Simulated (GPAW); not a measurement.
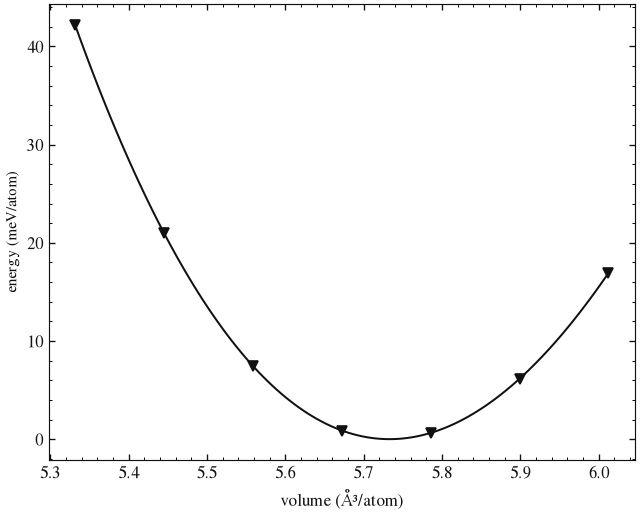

Plotted: energy against volume for C, space group P6_3/mmc (No. 194).

Starting cell:
```
CELL_PARAMETERS angstrom
2.52210 0.00000 0.00000
-1.26105 2.18420 0.00000
0.00000 0.00000 4.11860
ATOMIC_POSITIONS crystal
C 0.66667 0.33333 0.93750
C 0.33333 0.66667 0.06250
C 0.33333 0.66667 0.43750
C 0.66667 0.33333 0.56250
```

Method: PAW DFT in plane waves, on a grid or in atomic orbitals, no spin polarisation; energies at scaled volumes of the given cell, shape and fractions fixed, counted from the fit's minimum, third-order Birch-Murnaghan fit (GPAW 26.7.0). Level: optB88-vdW.

- k mesh: 9×9×5
- occupations: Fermi–Dirac
- smearing width: 0.05 eV
- potentials: GPAW PAW data sets (gpaw data 1.2.1)
- wave cutoff: 800 eV
- program settings: basis pw

This calculation gives: equilibrium volume 5.73 Å³/atom and bulk modulus 429 GPa.

Now the level changes from optB88-vdW to vdW-DF2. How do these quantities change?

The equilibrium volume rises from 5.73 to 5.88 Å³/atom (+2.6 %) and the bulk modulus falls from 429 to 400 GPa (−6.8 %).

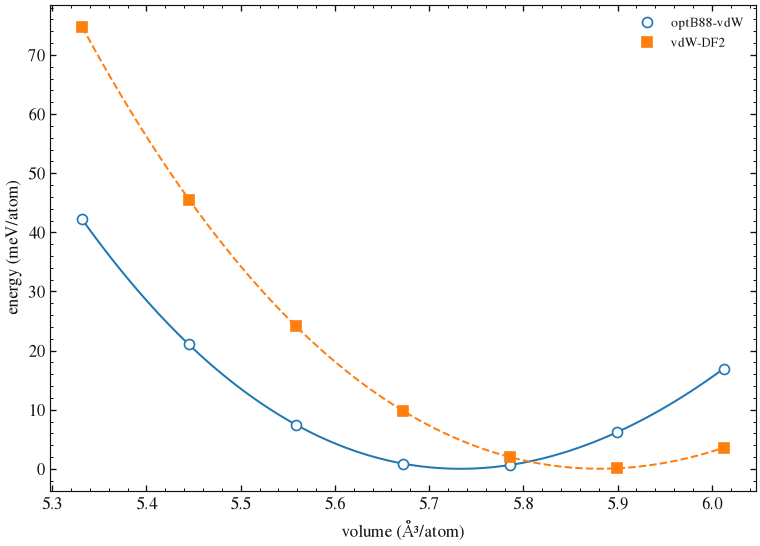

The two results together.

For both, limits of the calculation: shape and atomic fractions are frozen while scaling, which makes layered, chain and framework solids too stiff.

V0 and the bulk modulus come from third-order Birch–Murnaghan fits.

Wall times with 4 atoms in the input: optB88-vdW equation of state, 85 s on one thread of Intel Xeon Platinum 8559C (Emerald Rapids); vdW-DF2 equation of state, 2.8 min on one thread of Intel Xeon Platinum 8488C (Sapphire Rapids). This isn't a like-for-like benchmark. The hosts were shared, so the times are rough.
